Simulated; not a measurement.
# Geometry relaxation of C₂H₆AlN

C₂H₆AlN (Al(CNMe)H3), computed with RKS r2SCAN-D4/def2-SVP.

The geometry: GFN2-xTB start. Figures and captions count atoms from 1; the log counts them from 0 in places.

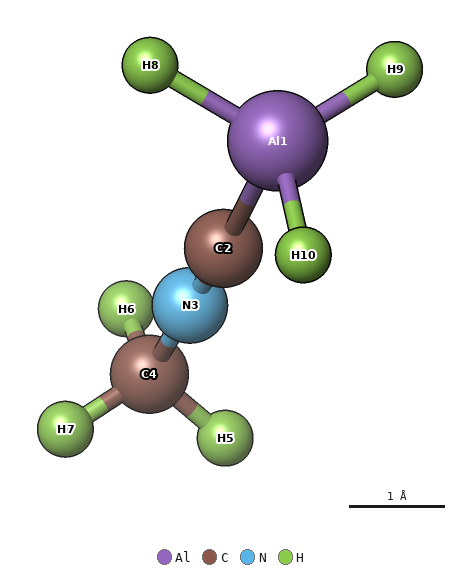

The starting structure (ball-and-stick view, seen at an oblique angle; atoms are numbered from 1 in the order of the input). Sticks mark near contacts. Bond lengths as drawn: Al–C 2.14 Å, Al–H 1.57 Å, C–H 1.09 Å and C–N 1.15 to 1.39 Å.

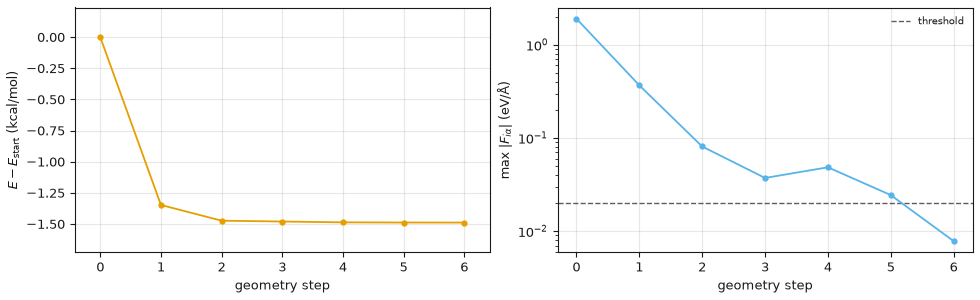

Progress of the relaxation, step by step (the first geometry is step 0 here and step 1 in the log).

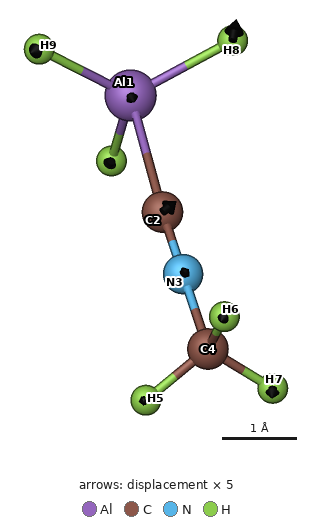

The starting structure with the displacements as black arrows, magnified 5 times (ball-and-stick view, seen at an oblique angle). The two geometries are laid on each other by the best rigid fit. The largest move after the best rigid fit is that of H8, 0.070 Å. Largest moves by element: H 0.070 Å, C 0.053 Å, Al 0.028 Å, N 0.024 Å. Among the contacts that change: Al1–C2 2.140 → 2.084 Å, Al1–H10 1.569 → 1.606 Å, N3–C4 1.389 → 1.410 Å, C2–N3 1.153 → 1.167 Å. Among the angles that change: Al1–C2–N3 177.6° → 180.0°, C2–Al1–H8 97.2° → 99.3°. After 6 geometry steps the energy has fallen by 1.49 kcal/mol. The largest force component goes from 1.9 to 0.0078 eV/Å. (Atoms are counted from 1 in the order of the input.)

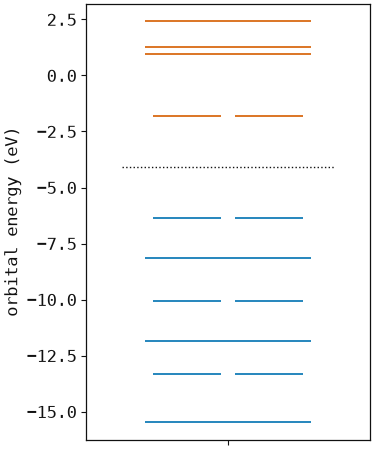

Orbital energies near the frontier; the dotted line parts filled from empty levels, and levels within 0.02 eV of each other stand side by side. Highest filled −6.38 eV, lowest empty −1.83 eV, 4.55 eV apart.

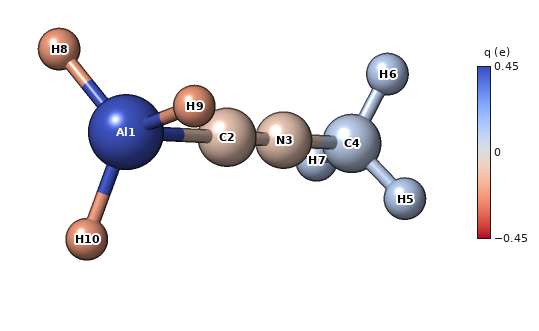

Mulliken charges, as the colour of each atom (ball-and-stick view, seen at a tilt; atoms are numbered from 1 in the order of the input; Mulliken charges depend strongly on the basis). By element: Al +0.43, C −0.08 to +0.08, N −0.08 and H −0.21 to +0.10 e.

The input and output of the run follow.

**The input**
```yaml
crystal:
  periodic: [false, false, false]
  atoms:
    - {symbol: Al, position_ang: [-0.002910, 0.006670, -2.458270]}
    - {symbol: C, position_ang: [-0.043960, 0.016100, -0.318930]}
    - {symbol: N, position_ang: [-0.020500, 0.006510, 0.834090]}
    - {symbol: C, position_ang: [0.006760, -0.007420, 2.222700]}
    - {symbol: H, position_ang: [-1.015990, -0.020560, 2.602800]}
    - {symbol: H, position_ang: [0.520160, 0.885890, 2.581480]}
    - {symbol: H, position_ang: [0.536940, -0.898070, 2.562590]}
    - {symbol: H, position_ang: [1.558330, 0.005780, -2.623870]}
    - {symbol: H, position_ang: [-0.769930, 1.347870, -2.715170]}
    - {symbol: H, position_ang: [-0.768910, -1.342790, -2.687420]}
basis:
  gaussian: {orbitals: def2-SVP}
hamiltonian: {xc: r2scan, dispersion: d4}
scf: {omitted_lower_state_checks: [starts]}
output: {orbitals: {seedname: orbitals}}
relax: {f_tol: 0.02, max_steps: 100}
```

Launch command:
```bash
dft run in.yaml --threads 4 --pin off --events-out ev --progress --plain --max-ram 3916MiB
```

**Log**
```
Functional definition: r2SCAN
  name "r2SCAN"
  cite "Furness, Kaplan, Ning, Perdew & Sun, J. Phys. Chem. Lett. 11, 8208 (2020) doi:10.1021/acs.jpclett.0c02405"
  cite "Furness, Kaplan, Ning, Perdew & Sun, J. Phys. Chem. Lett. 11, 9248 (2020) doi:10.1021/acs.jpclett.0c03077"
  parent r2scan
  parameter k0 = 0.174
  parameter k1 = 0.065
  parameter a1 = 4.9479
  exchange = r2scan_x(k0 = k0, k1 = k1, a1 = a1)
  correlation = r2scan_c
these checks for a lower state are left out or cut short: starts
1029 factors; their error is unknown
mean field evaluation 1: about -10245.9553 eV, gradient 3.6e1 eV
mean field evaluation 2: about -10245.6149 eV, gradient 4.1e1 eV
mean field evaluation 4: about -10249.3732 eV, gradient 2.8e0 eV
mean field evaluation 8: about -10249.3581 eV, gradient 3.5e-2 eV
mean field -10249.35810687 eV, -376.6569631630 hartree, gradient 7.1e-5 eV, S^2 0.000000; 0 other end points of the search recorded, 0 dependent functions left out
the calculation of the forces begins
reference -10249.35811992 eV, -376.6569636426 hartree; 19, 19 occupied and 71, 71 virtual orbitals, 1029 factors
relax step   1: F+E_penalty+E_count = -10249.39669113 eV  Δ(F+E_penalty+E_count) = +0.000e0 eV  max|allowed force component| = 1.909e0 eV/Å  Δτ_max = 0.0000 Å  (24 SCF iters, accepted)
these checks for a lower state are left out or cut short: starts, cluster_reference, orbital_swaps, neighbouring_geometries, increment
1029 factors; their error is unknown
mean field evaluation 16: about -10249.4532 eV, gradient 8.9e-3 eV
mean field -10249.41665895 eV, -376.6591149123 hartree, gradient 2.0e-5 eV, S^2 0.000000; 0 other end points of the search recorded, 0 dependent functions left out
the calculation of the forces begins
reference -10249.41667209 eV, -376.6591153950 hartree; 19, 19 occupied and 71, 71 virtual orbitals, 1029 factors
relax step   2: F+E_penalty+E_count = -10249.45509099 eV  Δ(F+E_penalty+E_count) = -5.840e-2 eV  max|allowed force component| = 3.681e-1 eV/Å  Δτ_max = 0.0396 Å  (29 SCF iters, accepted)
these checks for a lower state are left out or cut short: starts, cluster_reference, orbital_swaps, neighbouring_geometries, increment
1029 factors; their error is unknown
mean field -10249.42200233 eV, -376.6593112778 hartree, gradient 2.1e-5 eV, S^2 0.000000; 0 other end points of the search recorded, 0 dependent functions left out
the calculation of the forces begins
reference -10249.42201548 eV, -376.6593117609 hartree; 19, 19 occupied and 71, 71 virtual orbitals, 1029 factors
relax step   3: F+E_penalty+E_count = -10249.46056050 eV  Δ(F+E_penalty+E_count) = -5.470e-3 eV  max|allowed force component| = 8.110e-2 eV/Å  Δτ_max = 0.0263 Å  (30 SCF iters, accepted)
these checks for a lower state are left out or cut short: starts, cluster_reference, orbital_swaps, neighbouring_geometries, increment
1029 factors; their error is unknown
mean field evaluation 32: about -10249.4223 eV, gradient 4.1e-4 eV
mean field -10249.42229820 eV, -376.6593221507 hartree, gradient 2.0e-5 eV, S^2 0.000000; 0 other end points of the search recorded, 0 dependent functions left out
the calculation of the forces begins
reference -10249.42231135 eV, -376.6593226342 hartree; 19, 19 occupied and 71, 71 virtual orbitals, 1029 factors
relax step   4: F+E_penalty+E_count = -10249.46085118 eV  Δ(F+E_penalty+E_count) = -2.907e-4 eV  max|allowed force component| = 3.727e-2 eV/Å  Δτ_max = 0.0084 Å  (23 SCF iters, accepted)
these checks for a lower state are left out or cut short: starts, cluster_reference, orbital_swaps, neighbouring_geometries, increment
1029 factors; their error is unknown
mean field -10249.42259444 eV, -376.6593330375 hartree, gradient 2.1e-5 eV, S^2 0.000000; 0 other end points of the search recorded, 0 dependent functions left out
the calculation of the forces begins
reference -10249.42260760 eV, -376.6593335213 hartree; 19, 19 occupied and 71, 71 virtual orbitals, 1029 factors
relax step   5: F+E_penalty+E_count = -10249.46113873 eV  Δ(F+E_penalty+E_count) = -2.875e-4 eV  max|allowed force component| = 4.849e-2 eV/Å  Δτ_max = 0.0234 Å  (29 SCF iters, accepted)
these checks for a lower state are left out or cut short: starts, cluster_reference, orbital_swaps, neighbouring_geometries, increment
1029 factors; their error is unknown
mean field -10249.42265202 eV, -376.6593351535 hartree, gradient 2.1e-5 eV, S^2 0.000000; 0 other end points of the search recorded, 0 dependent functions left out
the calculation of the forces begins
reference -10249.42266519 eV, -376.6593356375 hartree; 19, 19 occupied and 71, 71 virtual orbitals, 1029 factors
relax step   6: F+E_penalty+E_count = -10249.46119975 eV  Δ(F+E_penalty+E_count) = -6.102e-5 eV  max|allowed force component| = 2.441e-2 eV/Å  Δτ_max = 0.0116 Å  (30 SCF iters, accepted)
these checks for a lower state are left out or cut short: starts, cluster_reference, orbital_swaps, neighbouring_geometries, increment
1029 factors; their error is unknown
mean field -10249.42266301 eV, -376.6593355574 hartree, gradient 1.3e-5 eV, S^2 0.000000; 0 other end points of the search recorded, 0 dependent functions left out
the calculation of the forces begins
reference -10249.42267618 eV, -376.6593360414 hartree; 19, 19 occupied and 71, 71 virtual orbitals, 1029 factors
relax step   7: F+E_penalty+E_count = -10249.46121211 eV  Δ(F+E_penalty+E_count) = -1.236e-5 eV  max|allowed force component| = 7.832e-3 eV/Å  Δτ_max = 0.0041 Å  (23 SCF iters, accepted)
these checks for a lower state are left out or cut short: starts
1029 factors; their error is unknown
mean field -10249.42266301 eV, -376.6593355574 hartree, gradient 1.4e-5 eV, S^2 0.000000; 0 other end points of the search recorded, 0 dependent functions left out
the calculation of the forces begins
reference -10249.42267618 eV, -376.6593360414 hartree; 19, 19 occupied and 71, 71 virtual orbitals, 1029 factors
Total energy: -10249.46122528 eV, -376.6607526945 hartree
Atom 0 at     0.000835     0.005169    -2.430799 Å, force     0.000710     0.000291    -0.000260 eV/Å
Atom 1 at    -0.001004     0.001367    -0.346600 Å, force    -0.006014     0.001416    -0.001715 eV/Å
Atom 2 at    -0.002928    -0.000864     0.819903 Å, force     0.007832    -0.001950     0.005955 eV/Å
Atom 3 at    -0.000606    -0.004835     2.230058 Å, force    -0.003287     0.000734    -0.006192 eV/Å
Atom 4 at    -1.035703    -0.015799     2.601195 Å, force     0.000291    -0.000042     0.000315 eV/Å
Atom 5 at     0.509285     0.896101     2.601015 Å, force     0.000010    -0.000174     0.000637 eV/Å
Atom 6 at     0.526493    -0.897956     2.595840 Å, force    -0.000099     0.000312     0.000710 eV/Å
Atom 7 at     1.585812     0.006958    -2.687793 Å, force    -0.000207    -0.000199    -0.000610 eV/Å
Atom 8 at    -0.792219     1.377187    -2.689346 Å, force     0.000388    -0.000529     0.000839 eV/Å
Atom 9 at    -0.789976    -1.367347    -2.693473 Å, force     0.000376     0.000141     0.000321 eV/Å
Dipole moment:    -0.000408    -0.003546     1.640698 e Å
Checks for a lower state left out: starts
```

**Trajectory as extended XYZ (Å, eV, eV/Å), 7 frames, from step=1 to step=7**
```
10
Properties=species:S:1:pos:R:3:forces:R:3 step=1 energy=-10249.39669
Al   -0.0029    0.0067   -2.4583   -0.0072  -0.0139   0.6333
C    -0.0440    0.0161   -0.3189    0.0118   0.0051  -1.9090
N    -0.0205    0.0065    0.8341   -0.0100  -0.0009   0.7015
C     0.0068   -0.0074    2.2227   -0.0064   0.0061   0.3462
H    -1.0160   -0.0206    2.6028   -0.2512  -0.0065   0.2004
H     0.5202    0.8859    2.5815    0.1348   0.2235   0.1963
H     0.5369   -0.8981    2.5626    0.1401  -0.2309   0.1957
H     1.5583    0.0058   -2.6239    0.4810  -0.0021  -0.1032
H    -0.7699    1.3479   -2.7152   -0.2540   0.4432  -0.1359
H    -0.7689   -1.3428   -2.6874   -0.2389  -0.4237  -0.1255
10
Properties=species:S:1:pos:R:3:forces:R:3 step=2 energy=-10249.45509
Al   -0.0045    0.0070   -2.4468   -0.0006  -0.0052   0.1996
C    -0.0378    0.0148   -0.3316    0.0275  -0.0074  -0.1111
N    -0.0177    0.0059    0.8354   -0.0256   0.0061  -0.3681
C     0.0060   -0.0071    2.2377    0.0031   0.0011   0.1846
H    -1.0203   -0.0204    2.6263   -0.0767  -0.0015   0.0323
H     0.5206    0.8887    2.6080    0.0388   0.0670   0.0319
H     0.5373   -0.9002    2.5905    0.0402  -0.0679   0.0322
H     1.5811    0.0052   -2.6553    0.0870   0.0007  -0.0024
H    -0.7835    1.3690   -2.7449   -0.0487   0.0842   0.0004
H    -0.7812   -1.3629   -2.7193   -0.0452  -0.0772   0.0006
10
Properties=species:S:1:pos:R:3:forces:R:3 step=3 energy=-10249.46056
Al   -0.0037    0.0066   -2.4340   -0.0038   0.0013   0.0353
C    -0.0326    0.0128   -0.3482    0.0197  -0.0047   0.0101
N    -0.0157    0.0050    0.8184   -0.0173   0.0026  -0.0478
C     0.0051   -0.0068    2.2268    0.0052  -0.0005   0.0811
H    -1.0241   -0.0199    2.6148    0.0020   0.0005  -0.0174
H     0.5202    0.8912    2.5989   -0.0030  -0.0024  -0.0168
H     0.5369   -0.9014    2.5831   -0.0031   0.0034  -0.0162
H     1.5902    0.0056   -2.6409   -0.0149  -0.0001  -0.0151
H    -0.7893    1.3778   -2.7208    0.0076  -0.0129  -0.0049
H    -0.7869   -1.3710   -2.6980    0.0076   0.0128  -0.0083
10
Properties=species:S:1:pos:R:3:forces:R:3 step=4 energy=-10249.46085
Al   -0.0035    0.0065   -2.4302   -0.0012   0.0007  -0.0086
C    -0.0298    0.0118   -0.3466    0.0175  -0.0042   0.0053
N    -0.0147    0.0046    0.8198   -0.0144   0.0019  -0.0147
C     0.0045   -0.0066    2.2291    0.0038  -0.0001   0.0373
H    -1.0256   -0.0195    2.6144    0.0032   0.0005  -0.0092
H     0.5193    0.8919    2.5998   -0.0033  -0.0032  -0.0086
H     0.5361   -0.9014    2.5849   -0.0034   0.0041  -0.0081
H     1.5882    0.0056   -2.6490   -0.0049   0.0001  -0.0023
H    -0.7886    1.3764   -2.7211    0.0013  -0.0030   0.0058
H    -0.7861   -1.3693   -2.7009    0.0014   0.0034   0.0031
10
Properties=species:S:1:pos:R:3:forces:R:3 step=5 energy=-10249.46114
Al   -0.0009    0.0058   -2.4315    0.0005  -0.0001   0.0051
C    -0.0127    0.0057   -0.3466    0.0018  -0.0004  -0.0233
N    -0.0082    0.0015    0.8197    0.0006  -0.0008   0.0485
C     0.0014   -0.0055    2.2305   -0.0004   0.0003  -0.0286
H    -1.0312   -0.0173    2.6075   -0.0099   0.0000  -0.0012
H     0.5133    0.8941    2.6010    0.0042   0.0079  -0.0004
H     0.5303   -0.8992    2.5915    0.0040  -0.0071   0.0000
H     1.5869    0.0063   -2.6724   -0.0004   0.0000  -0.0024
H    -0.7908    1.3768   -2.7028   -0.0002   0.0003   0.0018
H    -0.7883   -1.3681   -2.6968   -0.0001   0.0000   0.0004
10
Properties=species:S:1:pos:R:3:forces:R:3 step=6 energy=-10249.46120
Al    0.0006    0.0053   -2.4310    0.0001   0.0004   0.0025
C    -0.0049    0.0028   -0.3467   -0.0013   0.0001   0.0049
N    -0.0050    0.0000    0.8199    0.0062  -0.0017   0.0078
C    -0.0001   -0.0050    2.2304   -0.0034   0.0009  -0.0244
H    -1.0345   -0.0162    2.6031   -0.0017   0.0000   0.0033
H     0.5106    0.8956    2.6006    0.0008   0.0016   0.0036
H     0.5277   -0.8985    2.5940    0.0007  -0.0013   0.0037
H     1.5863    0.0066   -2.6840   -0.0005   0.0001  -0.0003
H    -0.7916    1.3771   -2.6924   -0.0003   0.0005  -0.0005
H    -0.7892   -1.3676   -2.6939   -0.0006  -0.0006  -0.0006
10
Properties=species:S:1:pos:R:3:forces:R:3 step=7 energy=-10249.46121
Al    0.0008    0.0052   -2.4308    0.0007   0.0003  -0.0003
C    -0.0010    0.0014   -0.3466   -0.0060   0.0014  -0.0017
N    -0.0029   -0.0009    0.8199    0.0078  -0.0019   0.0060
C    -0.0006   -0.0048    2.2301   -0.0033   0.0007  -0.0062
H    -1.0357   -0.0158    2.6012    0.0003   0.0000   0.0003
H     0.5093    0.8961    2.6010    0.0000  -0.0002   0.0006
H     0.5265   -0.8980    2.5958   -0.0001   0.0003   0.0007
H     1.5858    0.0070   -2.6878   -0.0002  -0.0002  -0.0006
H    -0.7922    1.3772   -2.6893    0.0004  -0.0005   0.0008
H    -0.7900   -1.3673   -2.6935    0.0004   0.0001   0.0003
```

**Summary**

| quantity | value |
| --- | --- |
| outcome | converged |
| total energy | −10249.4612 eV |
| mean-field energy | −10249.4227 eV |
| dispersion energy | −0.0385 eV |
| SCF solution under orbital rotations | stable |
| HOMO | −6.38 eV |
| LUMO | −1.83 eV |
| largest force (length of the vector) at the end | 0.010 eV/Å |
| dipole moment | 7.88 D |
| hardware | 4 threads of Arm Neoverse V1, 95 GiB of memory available, shared host |
| wall time | 12 s (CPU time 42 s) |
| peak memory | 0.15 GiB |
